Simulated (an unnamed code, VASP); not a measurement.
# NaH: VASP beside the unnamed code

Aim: how closely do two programs agree when they are given the same cell, functional and k mesh? The cell comes out of the VASP series on this material, whose earlier steps may have relaxed, scaled or displaced it; both programs get it as it stands.

Calculated with the unnamed code; plane waves, with VASP 6.6.1 beside it; zone-centre phonons at PBEsol.

## 1. The starting structure

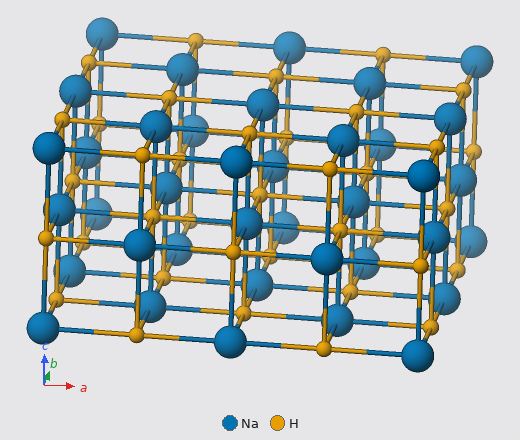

Start, viewed slightly off an axis; sodium blue, hydrogen orange. 2×2×1 cells are drawn. This picture shows the conventional cell, with its axes. Some periodic images of atoms are drawn too.

As a file:

```cif
data_structure
_symmetry_space_group_name_H-M 'Fm-3m'
_symmetry_Int_Tables_number 225
_cell_length_a 4.8800
_cell_length_b 4.8800
_cell_length_c 4.8800
_cell_angle_alpha 90.000
_cell_angle_beta 90.000
_cell_angle_gamma 90.000
_cell_volume 116.21
loop_
_atom_site_label
_atom_site_type_symbol
_atom_site_symmetry_multiplicity
_atom_site_Wyckoff_symbol
_atom_site_fract_x
_atom_site_fract_y
_atom_site_fract_z
_atom_site_occupancy
Na1 Na 4 a 0.00000 0.00000 0.00000 1
H1 H 4 b 0.50000 0.00000 0.00000 1
```

## 2. VASP: zone-centre phonons, PBEsol

Second derivatives magnify differences that forces hide, and they need a tight electronic threshold.

Lines of VASP's logs that name or quote its potential files are left out.

File INCAR:

```
SYSTEM = NaH
PREC = Accurate
ENCUT = 400
EDIFF = 1E-08
NELM = 100
ISMEAR = 0
SIGMA = 0.02
LREAL = .FALSE.
ALGO = Normal
GGA = PS
NBANDS = 10
LORBIT = 11
LWAVE = .FALSE.
LCHARG = .FALSE.
KPAR = 4
IBRION = 8
LEPSILON = .TRUE.
```

File POSCAR:

```
NaH
1.0
    0.0000000000      2.4400000000      2.4400000000
    2.4400000000      0.0000000000      2.4400000000
    2.4400000000      2.4400000000      0.0000000000
Na H
1 1
Direct
    0.0000000000      0.0000000000      0.0000000000
    0.5000000000      0.5000000000      0.5000000000
```

File KPOINTS:

```
Automatic mesh
0
Gamma
14 14 14
0 0 0
```

Potentials, in the order of the species: Na_pv and H (PBE family, release 64).

Run with:

```sh
$ mpirun -np 4 vasp_std
```

Numbers of over 12 decimals in the logs are rounded to 6 here.

The program printed:

```text
[banner, memory and clock lines left out]
running    4 mpi-ranks, on    1 nodes
 distrk:  each k-point on    1 cores,    4 groups
 distr:  one band on    1 cores,    1 groups

 POSCAR found type information on POSCAR NaH
 POSCAR found :  2 types and       2 ions
|                                                                             |
|               ----> ADVICE to this user running VASP <----                  |
|                                                                             |
|     You enforced a specific xc type in the INCAR file but a different       |
|     [... a line on the potential file left out ...]
|     I HOPE YOU KNOW WHAT YOU ARE DOING!                                     |
|                                                                             |

 LDA part: xc-table for (Slater+PW92), standard interpolation
 POSCAR, INCAR and KPOINTS ok, starting setup
 FFT: planning ... GRIDC
 FFT: planning ... GRID_SOFT
 FFT: planning ... GRID
 WAVECAR not read
 entering main loop
       N       E                     dE             d eps       ncg     rms          rms(c)
DAV:   1     0.278305007806E+02    0.27831E+02   -0.41603E+03  2130   0.668E+02
DAV:   2    -0.454302965589E+01   -0.32374E+02   -0.32065E+02  2156   0.165E+02
DAV:   3    -0.544182474497E+01   -0.89880E+00   -0.89807E+00  2532   0.292E+01
DAV:   4    -0.544717252378E+01   -0.53478E-02   -0.53473E-02  2368   0.219E+00
DAV:   5    -0.544722745891E+01   -0.54935E-04   -0.54935E-04  2350   0.224E-01    0.286E+00
DAV:   6    -0.515397495055E+01    0.29325E+00   -0.31185E-01  2526   0.344E+00    0.132E+00
DAV:   7    -0.507530267451E+01    0.78672E-01   -0.27643E-01  2308   0.238E+00    0.329E-01
DAV:   8    -0.507788345444E+01   -0.25808E-02   -0.66815E-03  2268   0.103E+00    0.588E-02
DAV:   9    -0.507787085433E+01    0.12600E-04   -0.67933E-04  2604   0.335E-01    0.174E-02
DAV:  10    -0.507786299400E+01    0.78603E-05   -0.35880E-05  2296   0.436E-02    0.291E-03
DAV:  11    -0.507786400463E+01   -0.10106E-05   -0.13149E-06  2394   0.683E-03    0.226E-03
DAV:  12    -0.507786410864E+01   -0.10401E-06   -0.14807E-07  2294   0.218E-03    0.170E-04
DAV:  13    -0.507786412390E+01   -0.15260E-07   -0.66030E-09  1922   0.524E-04    0.100E-04
DAV:  14    -0.507786412795E+01   -0.40502E-08   -0.23115E-10  1168   0.113E-04
   1 F= -.50778641E+01 E0= -.50778641E+01  d E =-.705645E-18
 Linear response reoptimize wavefunctions to high precision
DAV:   1    -0.507786412868E+01   -0.73169E-09   -0.28246E-11  1280   0.407E-05
DAV:   2    -0.507786412867E+01    0.75033E-11   -0.17464E-12  1120   0.184E-05
 Linear response G [H, r] |phi>, progress :
  Direction:   1
       N       E                     dE             d eps       ncg     rms
RMM:   1    -0.188208373049E+02   -0.18821E+02   -0.23069E+02  2846   0.119E+02
RMM:   2    -0.214766890668E+02   -0.26559E+01   -0.47805E+00  4063   0.202E+01
RMM:   3    -0.215057905451E+02   -0.29101E-01   -0.12863E-01  3954   0.289E+00
RMM:   4    -0.215066860718E+02   -0.89553E-03   -0.91816E-03  4023   0.650E-01
RMM:   5    -0.215067516627E+02   -0.65591E-04   -0.11316E-03  4102   0.180E-01
RMM:   6    -0.215067584439E+02   -0.67811E-05   -0.30239E-04  4086   0.528E-02
RMM:   7    -0.215067580027E+02    0.44116E-06   -0.57976E-05  4162   0.165E-02
RMM:   8    -0.215067566842E+02    0.13185E-05   -0.12747E-05  3972   0.635E-03
RMM:   9    -0.215067568899E+02   -0.20578E-06   -0.10032E-05  3580   0.313E-03
RMM:  10    -0.215067568120E+02    0.77982E-07   -0.80949E-06  2786   0.175E-03
RMM:  11    -0.215067565501E+02    0.26189E-06   -0.55084E-06  2341   0.127E-03
RMM:  12    -0.215067566810E+02   -0.13097E-06   -0.51400E-06  1981   0.102E-03
RMM:  13    -0.215067569104E+02   -0.22937E-06   -0.20048E-05  1808   0.920E-04
RMM:  14    -0.215067566712E+02    0.23927E-06   -0.13315E-05  1675   0.862E-04
RMM:  15    -0.215067568498E+02   -0.17866E-06   -0.11497E-05  1539   0.824E-04
RMM:  16    -0.215067565967E+02    0.25310E-06   -0.76079E-06  1458   0.814E-04
RMM:  17    -0.215067567636E+02   -0.16687E-06   -0.80193E-06  1393   0.786E-04
 Linear response G [H, r] |phi>, progress :
  Direction:   2
       N       E                     dE             d eps       ncg     rms
RMM:   1    -0.192362972886E+02   -0.19236E+02   -0.24130E+02  2782   0.112E+02
RMM:   2    -0.212593098397E+02   -0.20230E+01   -0.43959E+00  4027   0.184E+01
RMM:   3    -0.212834123329E+02   -0.24102E-01   -0.12831E-01  3998   0.282E+00
RMM:   4    -0.212842620659E+02   -0.84973E-03   -0.90654E-03  4080   0.615E-01
RMM:   5    -0.212843301280E+02   -0.68062E-04   -0.11802E-03  4176   0.175E-01
RMM:   6    -0.212843325516E+02   -0.24236E-05   -0.21181E-04  4155   0.471E-02
RMM:   7    -0.212843321592E+02    0.39240E-06   -0.35993E-05  4274   0.149E-02
RMM:   8    -0.212843317524E+02    0.40683E-06   -0.57607E-06  4112   0.533E-03
[...]
RMM:   6    -0.244872568199E+02   -0.26288E-05   -0.87468E-05  3978   0.304E-02
RMM:   7    -0.244872567501E+02    0.69848E-07   -0.13408E-05  4017   0.868E-03
RMM:   8    -0.244872566240E+02    0.12607E-06   -0.22962E-06  3737   0.257E-03
RMM:   9    -0.244872565708E+02    0.53179E-07   -0.61931E-07  3422   0.111E-03
RMM:  10    -0.244872566614E+02   -0.90608E-07   -0.12167E-06  2636   0.603E-04
[...]
dielectric tensor                  component  3 :    -1.087     1.301     4.496
 Linear response to external field, progress :
  Direction:   1
       N       E                     dE             d eps       ncg     rms          rms(c)
RMM:   1    -0.182358344158E+00   -0.18236E+00   -0.34197E-01  5934   0.311E+00
RMM:   2    -0.186412044693E+00   -0.40537E-02   -0.40157E-03  9396   0.433E-01    0.530E-01
RMM:   3    -0.185306696068E+00    0.11053E-02   -0.15453E-03  9059   0.193E-01    0.320E-01
RMM:   4    -0.203390850227E+00   -0.18084E-01   -0.37681E-03  8834   0.314E-01    0.322E-02
RMM:   5    -0.205445825779E+00   -0.20550E-02   -0.84455E-05  9233   0.558E-02    0.301E-03
RMM:   6    -0.205502047214E+00   -0.56221E-04   -0.24967E-06  9016   0.830E-03    0.101E-03
RMM:   7    -0.205454904880E+00    0.47142E-04   -0.88520E-08  9037   0.204E-03    0.378E-04
RMM:   8    -0.205484528679E+00   -0.29624E-04   -0.84387E-09  9566   0.679E-04    0.933E-05
RMM:   9    -0.205480343700E+00    0.41850E-05   -0.33555E-10  8755   0.148E-04    0.229E-05
RMM:  10    -0.205479046551E+00    0.12971E-05   -0.15667E-10  5445   0.411E-05    0.225E-06
 change of polarisation eV/A/(eV/A) component  1 :     0.360    -0.101    -0.065
 dielectric tensor                  component  1 :     3.239    -0.631    -0.404
 Linear response to external field, progress :
  Direction:   2
       N       E                     dE             d eps       ncg     rms          rms(c)
RMM:   1    -0.182358411968E+00   -0.18236E+00   -0.34197E-01  5942   0.311E+00
RMM:   2    -0.186412104721E+00   -0.40537E-02   -0.40193E-03  9415   0.433E-01    0.530E-01
RMM:   3    -0.185307247789E+00    0.11049E-02   -0.15454E-03  9068   0.193E-01    0.320E-01
RMM:   4    -0.203390501932E+00   -0.18083E-01   -0.37687E-03  8854   0.314E-01    0.322E-02
RMM:   5    -0.205447484320E+00   -0.20570E-02   -0.84474E-05  9244   0.558E-02    0.301E-03
RMM:   6    -0.205502020967E+00   -0.54537E-04   -0.24897E-06  9028   0.828E-03    0.101E-03
RMM:   7    -0.205454940685E+00    0.47080E-04   -0.88518E-08  9040   0.204E-03    0.377E-04
RMM:   8    -0.205484388566E+00   -0.29448E-04   -0.83837E-09  9564   0.678E-04    0.921E-05
RMM:   9    -0.205480286813E+00    0.41018E-05   -0.38980E-10  8759   0.147E-04    0.232E-05
RMM:  10    -0.205479017629E+00    0.12692E-05   -0.55950E-11  5508   0.410E-05    0.207E-06
 change of polarisation eV/A/(eV/A) component  2 :    -0.068     0.360    -0.008
 dielectric tensor                  component  2 :    -0.425     3.239    -0.050
 Linear response to external field, progress :
  Direction:   3
       N       E                     dE             d eps       ncg     rms          rms(c)
RMM:   1    -0.182358429820E+00   -0.18236E+00   -0.34197E-01  5939   0.311E+00
RMM:   2    -0.186412121510E+00   -0.40537E-02   -0.40197E-03  9416   0.433E-01    0.530E-01
RMM:   3    -0.185307356293E+00    0.11048E-02   -0.15454E-03  9070   0.193E-01    0.320E-01
RMM:   4    -0.203390426811E+00   -0.18083E-01   -0.37689E-03  8852   0.314E-01    0.322E-02
RMM:   5    -0.205447542336E+00   -0.20571E-02   -0.84533E-05  9246   0.558E-02    0.301E-03
RMM:   6    -0.205502047217E+00   -0.54505E-04   -0.24906E-06  9025   0.829E-03    0.101E-03
RMM:   7    -0.205454927790E+00    0.47119E-04   -0.88553E-08  9047   0.204E-03    0.377E-04
RMM:   8    -0.205484397814E+00   -0.29470E-04   -0.83821E-09  9579   0.678E-04    0.922E-05
RMM:   9    -0.205480289403E+00    0.41084E-05   -0.39711E-10  8739   0.147E-04    0.232E-05
RMM:  10    -0.205479021490E+00    0.12679E-05   -0.12041E-10  5475   0.409E-05    0.207E-06
 change of polarisation eV/A/(eV/A) component  3 :    -0.014    -0.044     0.360
 dielectric tensor                  component  3 :    -0.085    -0.271     3.239
 Linear response DOF=           2
 Linear response progress:
  Degree of freedom:   1/  2
       N       E                     dE             d eps       ncg     rms          rms(c)
RMM:   1    -0.157778086206E+00   -0.15778E+00   -0.35696E-01  4981   0.570E+00
RMM:   2    -0.161623858448E+00   -0.38458E-02   -0.17444E-02  8300   0.122E+00    0.106E-02
RMM:   3    -0.161757850061E+00   -0.13399E-03   -0.46811E-04  9662   0.192E-01    0.378E-03
RMM:   4    -0.161788313147E+00   -0.30463E-04   -0.17769E-05  9633   0.384E-02    0.205E-03
RMM:   5    -0.161807898388E+00   -0.19585E-04   -0.15430E-06  9356   0.105E-02    0.579E-04
RMM:   6    -0.161809691071E+00   -0.17927E-05   -0.16057E-07  9589   0.278E-03    0.112E-04
RMM:   7    -0.161809753497E+00   -0.62426E-07   -0.29635E-08  9797   0.102E-03    0.634E-05
RMM:   8    -0.161809876241E+00   -0.12274E-06   -0.64960E-09 10032   0.305E-04    0.205E-05
RMM:   9    -0.161809910804E+00   -0.34563E-07    0.20820E-08 10487   0.121E-04    0.822E-06
RMM:  10    -0.161809933653E+00   -0.22849E-07    0.25520E-08 10526   0.474E-05    0.240E-06
RMM:  11    -0.161809963074E+00   -0.29421E-07    0.39343E-08 10116   0.270E-05    0.114E-06
RMM:  12    -0.161809960801E+00    0.22728E-08    0.31057E-08  8141   0.176E-05    0.327E-07
 first order change of Fermi-energy   0.14053E-03
 force on displaced ion       1 direction 1 :  -0.732   0.000   0.000
 Born effective charge ion    1 direction 1 :   0.974   0.000   0.000
 Linear response progress:
  Degree of freedom:   2/  2
       N       E                     dE             d eps       ncg     rms          rms(c)
RMM:   1    -0.154380924813E-01   -0.15438E-01   -0.40551E-03  9097   0.379E-01
RMM:   2    -0.155257369625E-01   -0.87644E-04   -0.96527E-05  8771   0.427E-02    0.712E-02
RMM:   3    -0.159124635482E-01   -0.38673E-03   -0.19310E-05  8911   0.236E-02    0.418E-02
RMM:   4    -0.167280550677E-01   -0.81559E-03   -0.43493E-05  8846   0.334E-02    0.250E-03
RMM:   5    -0.167345106735E-01   -0.64556E-05   -0.73935E-07  8334   0.588E-03    0.557E-04
RMM:   6    -0.167310657981E-01    0.34449E-05   -0.33816E-08  9218   0.163E-03    0.140E-04
RMM:   7    -0.167300330737E-01    0.10327E-05   -0.16716E-09  9505   0.301E-04    0.213E-05
RMM:   8    -0.167302871064E-01   -0.25403E-06   -0.12217E-10  9365   0.668E-05    0.865E-06
RMM:   9    -0.167303303091E-01   -0.43203E-07   -0.43060E-11  8827   0.148E-05    0.805E-07
RMM:  10    -0.167303332298E-01   -0.29207E-08   -0.37527E-11  9540   0.623E-06    0.250E-07
 first order change of Fermi-energy  -0.86914E-04
 force on displaced ion       2 direction 1 :  -0.779   0.000   0.000
 Born effective charge ion    2 direction 1 :  -0.973   0.000   0.000
 Born effective charges drift removed
 Linear response finished
```

OUTCAR, selected parts (step 2):

```text
ion  position               nearest neighbor table
   1  0.000  0.000  0.000-
   2  0.500  0.500  0.500-

  LATTYP: Found a face centered cubic cell.
 ALAT       =     4.8800000000

 Subroutine GETGRP returns: Found 48 space group operations
 (whereof 48 operations were pure point group operations)

The static configuration has the point symmetry O_h .

 Found    104 irreducible k-points:

   k-points           NKPTS =    104   k-points in BZ     NKDIM =    104   number of bands    NBANDS=     10

   dimension x,y,z NGX =    24 NGY =   24 NGZ =   24
   dimension x,y,z NGXF=    48 NGYF=   48 NGZF=   48

   ENCUT  =  400.0 eV  29.40 Ry    5.42 a.u.   5.63  5.63  5.63*2*pi/ulx,y,z

   NELECT =       8.0000    total number of electrons

 k-points in reciprocal lattice and weights: Automatic mesh
   0.00000000  0.00000000  0.00000000       0.000
   0.07142857  0.00000000  0.00000000       0.003
   0.14285714  0.00000000  0.00000000       0.003
   0.21428571  0.00000000  0.00000000       0.003
   0.28571429  0.00000000  0.00000000       0.003
   0.35714286  0.00000000  0.00000000       0.003
   0.42857143  0.00000000  0.00000000       0.003
   0.50000000  0.00000000  0.00000000       0.001
   0.07142857  0.07142857  0.00000000       0.002
[...]
-0.28571429  0.42857143  0.21428571       0.009
  -0.28571429  0.50000000  0.21428571       0.004

 average (electrostatic) potential at core
       1 -48.9353       2 -33.8054

  Total       -0.2996762     -0.2996762     -0.2996762     -0.0000000     -0.0000000      0.0000000
  in kB      -16.5258329    -16.5258329    -16.5258329     -0.0000000     -0.0000000      0.0000000
  external PRESSURE =     -16.5258329 kB  Pullay stress =       0.0000000 kB

  energy-cutoff  :      400.00
  volume of cell :       29.05
      direct lattice vectors                 reciprocal lattice vectors
     0.000000000  2.440000000  2.440000000    -0.204918033  0.204918033  0.204918033
     2.440000000  0.000000000  2.440000000     0.204918033 -0.204918033  0.204918033
     2.440000000  2.440000000  0.000000000     0.204918033  0.204918033 -0.204918033

 POSITION                                       TOTAL-FORCE (eV/Angst)
 -----------------------------------------------------------------------------------
      0.00000      0.00000      0.00000        -0.000000      0.000000      0.000000
      2.44000      2.44000      2.44000         0.000000      0.000000      0.000000
 -----------------------------------------------------------------------------------
    total drift:                                0.000000     -0.000000     -0.000000

 MACROSCOPIC STATIC DIELECTRIC TENSOR (including local field effects in DFT)
 ------------------------------------------------------
           3.239209     0.000000    -0.000000
           0.000000     3.239209     0.000000
          -0.000000    -0.000000     3.239209
 ------------------------------------------------------

 PIEZOELECTRIC TENSOR (including local field effects)  for field in x, y, z        (C/m^2)
          XX          YY          ZZ          XY          YZ          ZX
  --------------------------------------------------------------------------------
  x     0.00000     0.00000     0.00000     0.00000     0.00000     0.00000
  y     0.00000     0.00000     0.00000     0.00000     0.00000     0.00000
  z     0.00000     0.00000     0.00000     0.00000     0.00000     0.00000

 BORN EFFECTIVE CHARGES (including local field effects) (in |e|, cummulative output)
 ---------------------------------------------------------------------------------
 ion    1
    1     0.97360     0.00000     0.00000
    2     0.00000     0.97360    -0.00000
    3     0.00000     0.00000     0.97360
 ion    2
    1    -0.97360    -0.00000    -0.00000
    2     0.00000    -0.97360     0.00000
    3    -0.00000    -0.00000    -0.97360

 Eigenvectors and eigenvalues of the dynamical matrix
 ----------------------------------------------------

   1 f  =   14.078855 THz    88.460052 2PiTHz  469.620037 cm-1    58.225438 meV
             X         Y         Z           dx          dy          dz
      0.000000  0.000000  0.000000     0.000000    0.198228    0.000000
      2.440000  2.440000  2.440000     0.000000   -0.980156    0.000000

   2 f  =   14.078855 THz    88.460052 2PiTHz  469.620037 cm-1    58.225438 meV
             X         Y         Z           dx          dy          dz
      0.000000  0.000000  0.000000    -0.198228    0.000000    0.000000
      2.440000  2.440000  2.440000     0.980156    0.000000    0.000000

   3 f  =   14.078855 THz    88.460052 2PiTHz  469.620037 cm-1    58.225438 meV
             X         Y         Z           dx          dy          dz
      0.000000  0.000000  0.000000     0.000000    0.000000   -0.198228
      2.440000  2.440000  2.440000     0.000000    0.000000    0.980156

   4 f/i=    0.085357 THz     0.536311 2PiTHz    2.847187 cm-1     0.353006 meV
             X         Y         Z           dx          dy          dz
      0.000000  0.000000  0.000000     0.000000   -0.980156    0.000000
      2.440000  2.440000  2.440000     0.000000   -0.198228    0.000000

   5 f/i=    0.085357 THz     0.536311 2PiTHz    2.847187 cm-1     0.353006 meV
             X         Y         Z           dx          dy          dz
      0.000000  0.000000  0.000000     0.980156    0.000000    0.000000
      2.440000  2.440000  2.440000     0.198228    0.000000    0.000000

   6 f/i=    0.085357 THz     0.536311 2PiTHz    2.847187 cm-1     0.353006 meV
             X         Y         Z           dx          dy          dz
      0.000000  0.000000  0.000000     0.000000    0.000000    0.980156
      2.440000  2.440000  2.440000     0.000000    0.000000    0.198228

 MACROSCOPIC STATIC DIELECTRIC TENSOR IONIC CONTRIBUTION
 ------------------------------------------------------
           7.809707     0.000000     0.000000
           0.000000     7.809707    -0.000000
           0.000000    -0.000000     7.809707
 ------------------------------------------------------

 ELASTIC MODULI CONTR FROM IONIC RELAXATION (kBar)
 Direction    XX          YY          ZZ          XY          YZ          ZX
 --------------------------------------------------------------------------------
 XX           0.0000      0.0000      0.0000      0.0000      0.0000      0.0000
 YY           0.0000      0.0000      0.0000      0.0000      0.0000      0.0000
 ZZ           0.0000      0.0000      0.0000      0.0000      0.0000      0.0000
 XY           0.0000      0.0000      0.0000      0.0000      0.0000      0.0000
 YZ           0.0000      0.0000      0.0000      0.0000      0.0000      0.0000
 ZX           0.0000      0.0000      0.0000      0.0000      0.0000      0.0000
 --------------------------------------------------------------------------------

 PIEZOELECTRIC TENSOR IONIC CONTR  for field in x, y, z        (C/m^2)
          XX          YY          ZZ          XY          YZ          ZX
  --------------------------------------------------------------------------------
  x     0.00000     0.00000     0.00000     0.00000     0.00000     0.00000
  y     0.00000     0.00000     0.00000     0.00000     0.00000     0.00000
  z     0.00000     0.00000     0.00000     0.00000     0.00000     0.00000
```

(Continued in part 2 of 2.)

[Lines on the potential files, build, host, timing and source positions are cut from VASP's logs without a mark.]

[Logs are printed without paths, hosts, clocks, repeated set-up lines and the standing remarks that a program may print on its own settings, such as how far it seeks lower states.]

[Hosts, paths, dates, database ids (printed as entryN), source tags and the programs' standing remarks are cut or masked in the printed files.]
